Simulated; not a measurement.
# ZnSe (F-43m): H_i (bond centre, by Se), q = 0, part 2 of 2

Wanted: the geometry of H_i (bond centre, by Se) at charge 0 in ZnSe (F-43m), and the states that it brings. We take a cell of 54 host atoms with 1 H put in.

Plane-wave PAW DFT, r2SCAN; relaxation and single points of a defect supercell.

So far: Starting point; Geometry, r2SCAN.

### Step 2. Geometry, r2SCAN (continued)

Level of this step: plane-wave PAW DFT, r2SCAN; relaxation of all atoms of a defect supercell; PAW set soft_1.

Step by step:

```
step  energy less that of the first step (eV)  largest force component (eV/Å)
   1                                   0.0000                          7.0541
   2                                  -2.8393                          3.1743
   3                                  -4.0311                          1.0974
   4                                  -4.2478                          0.1935
   5                                  -4.2576                          0.0885
   6                                  -4.2601                          0.0367
   7                                  -4.2610                          0.0078
```

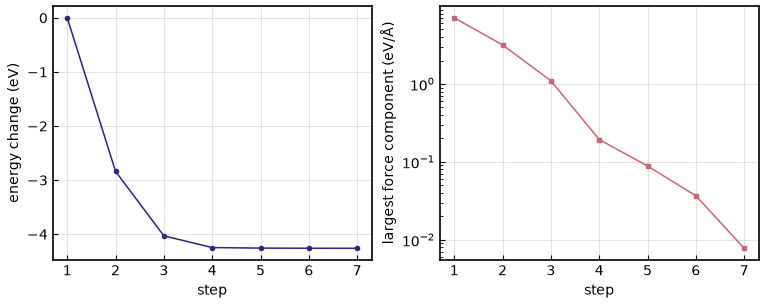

Energy and largest force along the relaxation.

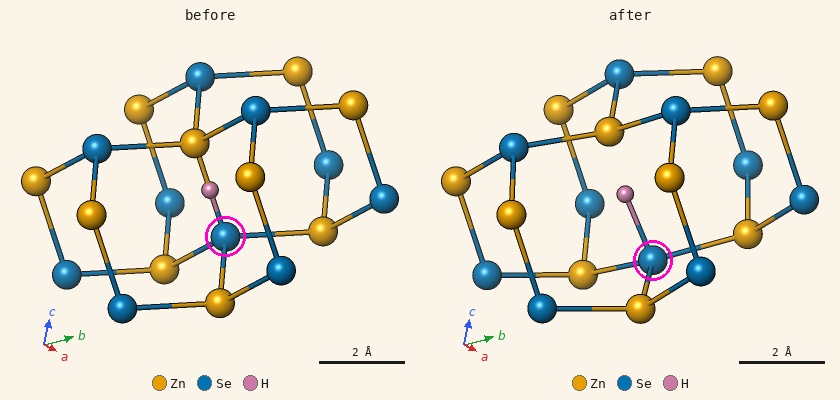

Before and after: the atoms that start within 5 Å of the centre. Se28, which moves most, is ringed if it is among them.

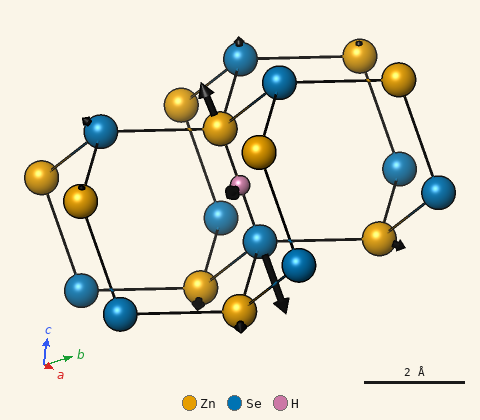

Displacements in the relaxation from the typed sites near the centre, exaggerated, the mean shift taken out; the longest in the cell stands for 0.58 Å.

The atoms that moved most (Å, from the sites as typed, ahead of the random displacement, the mean shift of all atoms taken out):

```csv
atom,dx,dy,dz,length
Se28,-0.334,-0.334,0.343,0.583
Zn29,0.179,0.179,-0.215,0.332
H55,-0.119,-0.120,-0.102,0.197
Zn27,-0.097,-0.096,-0.003,0.136
Zn33,0.033,-0.079,0.094,0.127
Zn45,-0.079,0.033,0.093,0.126
Se26,-0.068,-0.068,0.018,0.098
Se24,0.002,0.067,-0.062,0.091
```

The largest force component ends at 0.0078 eV/Å, within the tolerance of 0.02 eV/Å. The energy fell by 4.26 eV, counted from the randomly displaced start.

Neighbours of H55 at the end:

```csv
atom,distance (Å)
Zn29,1.643
Se28,1.741
Zn27,3.033
Se12,3.166
Se24,3.167
Zn33,3.234
Zn45,3.235
Se30,3.303
```

### Step 3. Single point on the relaxed structure

Defect states can disperse in a cell of this size, so the energy is taken again at a 2×2×2 shifted mesh, on the relaxed structure. This run also reports how far each state near the gap is spread, and the spin density at the nuclei.

The sampling is now a 2×2×2 shifted mesh.

Contents of q0_M1.point/input.yaml:

```yaml
crystal:
  checkpoint: "../q0_M1.relax.run"
  host: checkpoint
basis:
  ecutwfc: 500
  xc_grid: 2
hamiltonian:
  xc: r2scan
  pseudopotentials: { kind: paw, paw: { folder: soft_1 } }
kpoints:
  mp_grid: { grid: [2, 2, 2], shift: [0.5, 0.5, 0.5] }
magnetization:
  spin_polarized: true
  initial_magnetization: 1
  spin_locking: { lock_magnetization: hard }
scf:
  occupations: { method: fermi_dirac, width: 0.01 }
  max_iter: 80
output:
  forces: true
  eigenvalues: true
  charged_corrections:
    epsilon: 7.48
    static_epsilon: 10.54
    defect_position: [0.375, 0.375, 0.541667]
  eigenstates: { localisation: true }
  populations: true
  efg: {}
checkpoint:
  read: "../q0_M1.relax.run"
  write: "../q0_M1.point.run"
  compress: false
  write_wavefunctions: false
  write_every: 100000
```

Launch:

```
dft run input.yaml --threads 4 --pin off --max-ram 15073MiB --backend cpu --events-out ev --progress --plain --runs-dir out
```

Numbers of over 12 decimals in the logs are rounded to 6 here.

Log:

```text
[...]
crystal.checkpoint: the structure is that of <dir>, a `relax` run, at its step 7: its result, under r2scan at a charge of 0 e; 55 atoms read, 0 with a starting moment; crystal.structure_sha256 for this input is
[...]
Crystal: 55 atoms, lattice volume = 1227.092 Å³
Basis set: ecut = 500 eV, 30923 PW (Γ), exchange–correlation on 180×180×180 points (8 copies of the dense FFT grid, shifted against one another)
Bands: 455, of which v1, the nominal top of the filled ones, is band 379 counted from 1 (378 counted from 0)
Symmetry: 1 space group operations
[...]
k-points: 4 of 8 (time reversal used)
[...]
Stability of the state it starts from, as read at its close in the collinear treatment: not read, because the mixer in use, unlike msr1, does not test its closes by its own steps (another_mixer); its run was given moments
Starting moments: Σ|m| = 1 μB on 55 of 55 sites; this step starts from the density that it was given
[...]
SCF iter  12: F=-237762.432886 eV  HF=-237762.432886 eV  |F-HF|=4.98e-9  |Δ(HF+E_count)|=   5.49e-8  Δρ=6.64e-7 (↑6.62e-7 ↓6.64e-7)  dr2=1.23e-8  dr2_τ=4.30e-11  dr2_m=2.24e-10  M=1.000 μB ∫|m|=1.119 μB  ethr=4.75e-12  ⟨swp⟩=3.4  Hψ=10244  notcnv=0
SCF 1 converged in 12 iterations: F = -237762.432886 eV  dr2 = 1.23e-8
[...]
this state was not tested for a lower state beside it, because the mixer in use, unlike msr1, does not test its closes by its own steps (another_mixer; see scf.mixing.algorithm and scf.lower_state_search)
SCF converged after 12 iterations
Magnetization: 1.0000 μB (379.0000 up, 378.0000 down)
Absolute magnetization: 1.1211 μB (∫|ρ↑−ρ↓|, with the PAW one-centre terms)
[...]
Per-site moments (μB) at R_I (Å): [(1.9645209304050338e-5, 1.007334), (0.000569819, 1.007334), (7.17076755142906e-5, 1.009321), [... 52 left out ...]
Free energy (F): -237762.432886 eV
[...]
Internal energy: -237762.432886 eV  (E = F + TS)
E sigma→0 (E₀):  -237762.432886 eV
Fermi energy:    8.362736 (↑ 8.423521, ↓ 7.377360) eV
[...]
--- Forces (eV/Å), atoms counted from 1 ---
  atom   1  Zn    -0.03305110    -0.03305559    -0.03107443
  atom   2  Se     0.02215578     0.02124939     0.02033970
  [... 9 atoms left out ...]
  atom  12  Se     0.04811150    -0.03742598    -0.00935932
  [... 9 atoms left out ...]
  atom  22  Se     0.00872286     0.02887460     0.00923149
  [... 1 atom left out ...]
  atom  24  Se    -0.03866486     0.04862869    -0.00704853
  [... 2 atoms left out ...]
  atom  27  Zn    -0.00807757    -0.00965847     0.01181559
  atom  28  Se    -0.13932646    -0.13913632     0.14920566
  atom  29  Zn    -0.06367478    -0.06409655     0.05364048
  atom  30  Se     0.03586145     0.03892532     0.00870087
  [... 2 atoms left out ...]
  atom  33  Zn    -0.01464220     0.00091024    -0.06434368
  [... 11 atoms left out ...]
  atom  45  Zn     0.00250280    -0.01470531    -0.06267179
  [... 9 atoms left out ...]
  atom  55  H      0.19818171     0.19862195    -0.14617168
  max |Σ_I F_I| component: 6.89e-4 eV/Å
--- PAW observables at the nuclei: V_zz in 10²¹ V/m², potentials from the cell's mean, atoms counted from 1 ---
  [... 22 lines on atoms farther from the defect left out ...]
  atom  12  Se V_zz =    -4.575413   η = 0.3655   by run symmetry: allowed
            electrostatic potential = -4710.018893 V   contact ρ = 269611.562733 e/Å³   contact ρ_s (e/Å³): all electrons +1.083638, valence +1.008798
  [... 18 lines on atoms farther from the defect left out ...]
  atom  22  Se V_zz =    +0.878208   η = 0.6393   by run symmetry: allowed
[...]
atom  24  Se V_zz =    -4.571813   η = 0.3635   by run symmetry: allowed
[...]
atom  27  Zn V_zz =    -1.449075   η = 0.5788   by run symmetry: allowed
[...]
atom  28  Se V_zz =    +8.638214   η = 0.0574   by run symmetry: allowed
[...]
atom  29  Zn V_zz =    -1.338983   η = 0.5881   by run symmetry: allowed
[...]
atom  30  Se V_zz =    -4.040877   η = 0.6459   by run symmetry: allowed
[...]
atom  33  Zn V_zz =    -1.499681   η = 0.8540   by run symmetry: allowed
[...]
atom  45  Zn V_zz =    -1.498384   η = 0.8488   by run symmetry: allowed
[...]
atom  55  H  V_zz =    +1.018606   η = 0.0145   by run symmetry: allowed
[...]
--- Band table (eV; the first three rows and the last of 8) ---
[...]
[... further k-points left out ...]
--- Löwdin populations: 55 sites ---
  site symbol       q [e]    m [muB]
     0     Zn     10.7070     0.0000
     1     Se     17.1100     0.0016
  [... 9 atoms left out ...]
    11     Se     17.1069     0.0419
  [... 9 atoms left out ...]
    21     Se     17.1038    -0.0002
  [... 1 atom left out ...]
    23     Se     17.1069     0.0419
  [... 2 atoms left out ...]
    26     Zn     10.6999    -0.0008
    27     Se     16.8142     0.4195
    28     Zn     10.7390     0.0777
    29     Se     17.1086     0.0303
  [... 2 atoms left out ...]
    32     Zn     10.6992    -0.0008
  [... 11 atoms left out ...]
    44     Zn     10.6991    -0.0008
  [... 9 atoms left out ...]
    54      H      1.2819     0.2611
  spilling = 0.006655 (of n_electrons = 757.000000)
```

Wall time 11 min (4 threads of Arm Neoverse V2, shared host); peak memory 13 GiB.

Under r2SCAN at a 2×2×2 shifted mesh the largest force component on this structure is 0.20 eV/Å, so it isn't at rest in these settings.

States next to the filling edge at the first k-point, on the run's own zero (eigenstates.tsv). The participation number counts the atoms that a state is spread over, of 55; bands count from 0.

```
spin  band  energy (eV)  occupation  participation  largest share on  share
down   372        5.575        1.00           40.4              Se26   0.07
down   373        5.602        1.00           34.6              Se32   0.05
down   374        5.762        1.00           41.8              Se26   0.04
down   375        5.767        1.00           42.2              Se28   0.04
down   376        6.161        1.00           41.3              Se52   0.03
down   377        6.182        1.00           41.5              Se44   0.03
down   378        8.572        0.00           22.7              Se28   0.13
down   379        8.823        0.00           19.5              Se28   0.16
down   380        9.402        0.00           44.5              Zn51   0.03
down   381        9.582        0.00           37.5              Zn49   0.06
down   382        9.778        0.00           46.6              Zn49   0.04
  up   373        5.586        1.00           35.3              Se32   0.06
  up   374        5.748        1.00           41.8              Se26   0.04
  up   375        5.753        1.00           42.6              Se44   0.04
  up   376        6.151        1.00           40.9              Se52   0.03
  up   377        6.168        1.00           41.6              Se44   0.03
  up   378        7.718        1.00            5.7              Se28   0.32
  up   379        8.693        0.00           51.9              Zn15   0.03
  up   380        9.391        0.00           45.3              Zn35   0.03
  up   381        9.566        0.00           39.3              Zn49   0.05
  up   382        9.759        0.00           48.7              Zn49   0.04
  up   383        9.786        0.00           41.9              Zn17   0.04
```

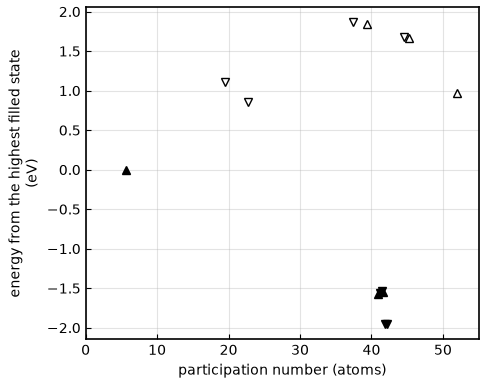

States next to the filling edge at the first k-point: energy against spread. Filled marks are occupied, open marks empty; triangles up and down are the spins.

Under r2SCAN at the first k-point of a 2×2×2 shifted mesh, the highest filled state is spin up, spread over 6 of 55 atoms, and the lowest empty one, 0.85 eV above it, is spin down, spread over 23 of 55 atoms.

Valence electrons by atom (Löwdin), nearest atoms first, with the excess over far atoms of the same element, which can also hold differences between inequivalent host sites (the log counts sites from 0):

```
atom  distance from the centre (Å)  electrons  excess
 H55                          0.19      1.282       -
Zn29                          1.56     10.739   0.033
Se28                          1.81     16.814  -0.295
Se30                          3.12     17.109   0.000
Se24                          3.17     17.107  -0.002
Se12                          3.18     17.107  -0.002
Zn45                          3.21     10.699  -0.007
Zn33                          3.21     10.699  -0.007
```

The largest moments in the atoms' spheres: H55 0.13, Se28 0.10, Se12 0.03, Se24 0.03, Zn29 0.02, Se30 0.02 μB.

Isotropic hyperfine couplings from the contact spin densities (Fermi contact term with core polarisation, no dipolar part), the largest:

```
atom  isotope  distance from the centre (Å)  contact spin density (e/Å³)  A (MHz)
Se28     77Se                          1.81                         4.13    523.6
Zn29     67Zn                          1.56                         7.38    306.4
 H55       1H                          0.19                        0.462    305.8
Se12     77Se                          3.18                         1.08    137.5
Se24     77Se                          3.17                         1.08    137.4
Se44     77Se                          5.11                        0.675     85.7
Se32     77Se                          5.11                        0.675     85.6
Se30     77Se                          3.12                        0.624     79.2
Se26     77Se                          5.15                        0.406     51.5
 Zn7     67Zn                          5.10                        0.473     19.7
```

From the caveats of place-levels on the r2SCAN run of this state at a 2×2×2 shifted mesh, each cut to its opening words:

- charge 0 (1 μB): its displacements don't fall off away from the defect: farther atoms stand 0.017 Å off the host's places
- charge 0 (1 μB): flagged: stability check not made

### Step 4. Outcome

```yaml
charge: 0
total_moment: 1.00 μB, locked in the input
energy_gained_in_the_first_finished_relaxation_of_this_state_as_set_up: 4.26 eV, from the start as set up
largest_displacement_from_the_places_given_at_the_start: 0.58 Å
neighbours_of_h55: Zn 1.64, Se 1.74, Zn 3.03, Se 3.17, Se 3.17, Zn 3.23, Zn 3.23 Å
highest_filled_state_at_the_first_k_point: spin up, spread over 6 of 55 atoms
lowest_empty_state_at_the_first_k_point: 0.85 eV above it, spin down, spread over 23 of 55 atoms
```

**Reading.** At charge 0 the cell relaxes by 4.26 eV from its start (a figure that depends in part on that start) in its first finished relaxation; after the last one (r2SCAN) atoms stand up to 0.58 Å from the places given at the start; at the first k-point the highest filled state is spread over 6 of 55 atoms and the lowest empty one lies 0.85 eV above it. place-levels (r2SCAN) holds charge 0 at 1 μB, and puts (+1/0) at 1.96 eV (no change of the lowest state) and (0/−1) at 0.68 eV (no change of the lowest state) above the valence top, with a gap of 1.86 eV. The energy fell by 4.261 eV from the randomly displaced start; against the sites as typed, Se28 ends farthest off, by 0.58 Å, once the mean shift is taken out. What this leaves open: r2SCAN makes the gap too small and tends to spread out bound carriers; force components of up to 0.20 eV/Å remain in a run at the final settings.

[Logs are printed without paths, hosts, clocks, repeated set-up lines and the standing remarks that a program may print on its own settings, such as how far it seeks lower states.]

[Hosts, paths, dates, database ids (printed as entryN), source tags and the programs' standing remarks are cut or masked in the printed files.]

[A defect's name tells the site on which it was built; relaxed atoms can leave that site.]

[For some hosts the program warned that the k-mesh of the response run may be too coarse for force constants and the static dielectric constant; such warnings are not shown here.]
